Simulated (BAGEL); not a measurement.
# C3H3NO (isoxazole) at B3LYP/6-31G(d) (density fitting with cc-pvqz-jkfit, spherical functions)

What is the energy change on altering one bond length of C3H3NO (isoxazole) at B3LYP/6-31G* (density fitting with cc-pvqz-jkfit, spherical functions)? 

The calculation is run with BAGEL 1.2.2.

**Measured values to compare with.**

NIST CCCBDB quotes, for the gas: dipole moment 2.9 D.

The results are compared with them further down.

## (1) The structure to begin with

The species is C3H3NO (8 atoms), meant as a singlet with charge 0. SMILES: `c1cnoc1`. The coordinates come from a PBE0-D4/def2-TZVP relaxation.

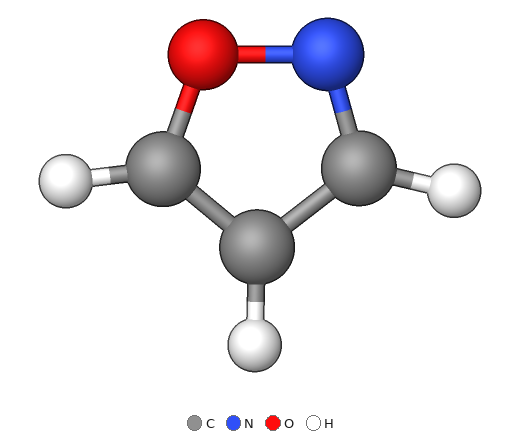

The structure, seen from a chosen angle (carbon grey, nitrogen blue, oxygen red, hydrogen white).

## (2) The energy at B3LYP/6-31G(d) (density fitting with cc-pvqz-jkfit, spherical functions)

dft.json

```json
{ "bagel": [

{
  "title": "molecule",
  "basis": "6-31gs.json",
  "df_basis": "cc-pvqz-jkfit",
  "angstrom": "true",
  "geometry": [
    { "atom": "C", "xyz": [   -0.448560,    0.323920,    0.550530 ] },
    { "atom": "C", "xyz": [    0.930390,    0.004240,    0.565420 ] },
    { "atom": "N", "xyz": [    1.319760,   -0.531700,   -0.555820 ] },
    { "atom": "O", "xyz": [    0.201800,   -0.582400,   -1.350410 ] },
    { "atom": "C", "xyz": [   -0.833500,   -0.073710,   -0.683040 ] },
    { "atom": "H", "xyz": [   -1.046700,    0.771910,    1.325180 ] },
    { "atom": "H", "xyz": [    1.652480,    0.146850,    1.356160 ] },
    { "atom": "H", "xyz": [   -1.775670,   -0.059120,   -1.208020 ] }
  ]
},
{
  "title": "ks",
  "xc_func": "b3lyp"
},
{
  "title": "print",
  "file": "orbitals.molden",
  "orbitals": "true"
}

]}
```

The basis set 6-31G* is read from a file made from the Basis Set Exchange's data (not shown).

Run with:

```
BAGEL_NUM_THREADS=1 BAGEL dft.json > dft.out
```

The program printed:

```text
* using 1 threads per process

  ===============================================================
  ===============================================================

  *** Geometry ***

  { "atom" : "C", "xyz" : [     -0.847656,      0.612120,      1.040351 ] },
  { "atom" : "C", "xyz" : [      1.758182,      0.008012,      1.068489 ] },
  { "atom" : "N", "xyz" : [      2.493985,     -1.004767,     -1.050348 ] },
  { "atom" : "O", "xyz" : [      0.381347,     -1.100576,     -2.551905 ] },
  { "atom" : "C", "xyz" : [     -1.575087,     -0.139292,     -1.290759 ] },
  { "atom" : "H", "xyz" : [     -1.977976,      1.458698,      2.504227 ] },
  { "atom" : "H", "xyz" : [      3.122735,      0.277506,      2.562771 ] },
  { "atom" : "H", "xyz" : [     -3.355530,     -0.111721,     -2.282827 ] },

  Number of auxiliary basis functions:      683

  Since a DF basis is specified, we compute 2- and 3-index integrals:
    o Being stored without compression. Storage requirement is 0.032 GB

  Number of basis functions:       76
  Number of electrons      :       36

    * METHOD: MOLECULE                             0.48

  *** Kohn-Sham DFT ***

    * Removing 16055 points whose weight is below 1.00e-10
    * Grid points: 103193

  === Nuclear Repulsion ===
   163.2349378865

       - DIIS with orbital gradients will be used.

  === KS iteration (b3lyp / 6-31gs.json) ===
      0       -213.45929692          0.16365146           0.31
      1       -192.30255171          0.17747958           0.30
      2       -189.03654178          0.23156122           0.30
      3       -234.44249584          0.15312060           0.30
      4       -235.39341257          0.14365388           0.30
      5       -237.03442273          0.13147682           0.30
      6       -237.57288341          0.12783739           0.30
      7       -193.85653549          0.21655925           0.30
      8       -244.27375676          0.06887454           0.30
      9       -245.88296967          0.02089386           0.30
     10       -245.88309904          0.01924555           0.30
     11       -246.00925222          0.00713220           0.30
     12       -246.02302594          0.00391156           0.30
     13       -246.02842441          0.00110682           0.30
     14       -246.02888150          0.00014212           0.30
     15       -246.02888641          0.00009253           0.30
     16       -246.02888903          0.00002597           0.30
     17       -246.02888866          0.00004021           0.30
     18       -246.02888928          0.00000215           0.30
     19       -246.02888928          0.00000131           0.30
     20       -246.02888928          0.00000026           0.30
     21       -246.02888928          0.00000012           0.30
     22       -246.02888928          0.00000006           0.30
     23       -246.02888928          0.00000002           0.30
     24       -246.02888928          0.00000001           0.30
     25       -246.02888928          0.00000000           0.30
    * SCF iteration converged.

    * Permanent dipole moment:
           (    0.831199,    -0.448851,    -0.637904) a.u.

    * METHOD: KS                                   8.38

    * METHOD: PRINT                                0.02

  ===============================================================
```

Wall time 9 s (1 thread of Arm Neoverse V1, shared host); peak memory 0.38 GiB.

## (3) The distorted shape

input.json

```json
{ "bagel" : [

{
  "title" : "molecule",
  "basis" : "6-31gs.json",
  "df_basis" : "cc-pvqz-jkfit",
  "angstrom" : true,
  "geometry" : [
    { "atom" : "C", "xyz" : [   -1.026220,    0.209834,   -0.082049 ] },
    { "atom" : "C", "xyz" : [    0.352730,   -0.109846,   -0.067159 ] },
    { "atom" : "N", "xyz" : [    0.742100,   -0.645786,   -1.188399 ] },
    { "atom" : "O", "xyz" : [   -0.375860,   -0.696486,   -1.982989 ] },
    { "atom" : "C", "xyz" : [   -1.411160,   -0.187796,   -1.315619 ] },
    { "atom" : "H", "xyz" : [   -1.624360,    0.657824,    0.692601 ] },
    { "atom" : "H", "xyz" : [    1.652480,    0.146850,    1.356160 ] },
    { "atom" : "H", "xyz" : [   -2.353330,   -0.173206,   -1.840599 ] }
  ]
},
{ "title" : "ks", "xc_func" : "b3lyp" },
{ "title" : "print", "file" : "orbitals.molden", "orbitals" : true }

]}
```

The basis set 6-31G* is read from a file made from the Basis Set Exchange's data (not shown).

Run with:

```
BAGEL_NUM_THREADS=1 BAGEL input.json > input.out
```

The program printed:

```text
* using 1 threads per process

  ===============================================================
  ===============================================================

  *** Geometry ***

  { "atom" : "C", "xyz" : [     -1.939275,      0.396529,     -0.155050 ] },
  { "atom" : "C", "xyz" : [      0.666563,     -0.207579,     -0.126912 ] },
  { "atom" : "N", "xyz" : [      1.402366,     -1.220359,     -2.245749 ] },
  { "atom" : "O", "xyz" : [     -0.710272,     -1.316168,     -3.747306 ] },
  { "atom" : "C", "xyz" : [     -2.666706,     -0.354883,     -2.486160 ] },
  { "atom" : "H", "xyz" : [     -3.069596,      1.243107,      1.308826 ] },
  { "atom" : "H", "xyz" : [      3.122735,      0.277506,      2.562771 ] },
  { "atom" : "H", "xyz" : [     -4.447149,     -0.327312,     -3.478228 ] },

  Number of auxiliary basis functions:      683

  Since a DF basis is specified, we compute 2- and 3-index integrals:
    o Being stored without compression. Storage requirement is 0.032 GB

  Number of basis functions:       76
  Number of electrons      :       36

    * METHOD: MOLECULE                             0.49

  *** Kohn-Sham DFT ***

    * Removing 15266 points whose weight is below 1.00e-10
    * Grid points: 103982

  === Nuclear Repulsion ===
   160.5358455622

       - DIIS with orbital gradients will be used.

  === KS iteration (b3lyp / 6-31gs.json) ===
      0       -214.35098774          0.17144315           0.31
      1       -190.44843104          0.18203215           0.30
      2       -186.84705799          0.25429329           0.30
      3       -227.09195081          0.16351350           0.31
      4       -235.12105912          0.13593816           0.30
      5       -237.38214574          0.13889927           0.30
      6       -239.82576104          0.12676069           0.31
      7       -212.81929860          0.22764848           0.30
      8       -245.14639141          0.04124970           0.30
      9       -245.48694590          0.03209765           0.30
     10       -245.82819665          0.01312091           0.30
     11       -245.87097347          0.00755551           0.30
     12       -245.89128046          0.00214728           0.30
     13       -245.89282423          0.00063581           0.30
     14       -245.89296571          0.00017230           0.31
     15       -245.89297710          0.00007689           0.30
     16       -245.89297931          0.00002314           0.30
     17       -245.89297956          0.00000355           0.30
     18       -245.89297956          0.00000409           0.30
     19       -245.89297957          0.00000050           0.30
     20       -245.89297957          0.00000064           0.30
     21       -245.89297957          0.00000015           0.30
     22       -245.89297957          0.00000011           0.30
     23       -245.89297957          0.00000003           0.30
     24       -245.89297957          0.00000004           0.30
     25       -245.89297957          0.00000000           0.30
    * SCF iteration converged.

    * Permanent dipole moment:
           (    0.986537,    -0.421974,    -0.477412) a.u.

    * METHOD: KS                                   8.43

    * METHOD: PRINT                                0.02

  ===============================================================
```

Run time: 9.3 s. Hardware: 1 thread of Arm Neoverse V1, shared host; peak memory 0.39 GiB.

## (4) What came out

Level: B3LYP/6-31G* (density fitting with cc-pvqz-jkfit, spherical functions).

```
                                                         quantity          value
                                        first shape: total energy  -246.02889 Eh
                                       first shape: dipole moment         2.90 D
                                         first shape: HOMO energy       -7.32 eV
                                         first shape: LUMO energy       -0.27 eV
                                       first shape: HOMO–LUMO gap        7.05 eV
                                    distorted shape: total energy  -245.89298 Eh
                                   distorted shape: dipole moment         2.99 D
                                     distorted shape: HOMO energy       -7.54 eV
                                     distorted shape: LUMO energy       -2.66 eV
                                   distorted shape: HOMO–LUMO gap        4.88 eV
energy change with the C2–H7 bond stretched from 1.080 to 1.944 Å       3.698 eV
```

What this shows: With the C2–H7 bond stretched from 1.080 to 1.944 Å the energy rises by 3.70 eV (85 kcal/mol). The first shape isn't relaxed at this level, so the change isn't measured from a minimum. A restricted reference can't describe the breaking bond well at this length. Experiment gives 2.90 D for the dipole moment (NIST CCCBDB), so the computed value is within 0.01 D.
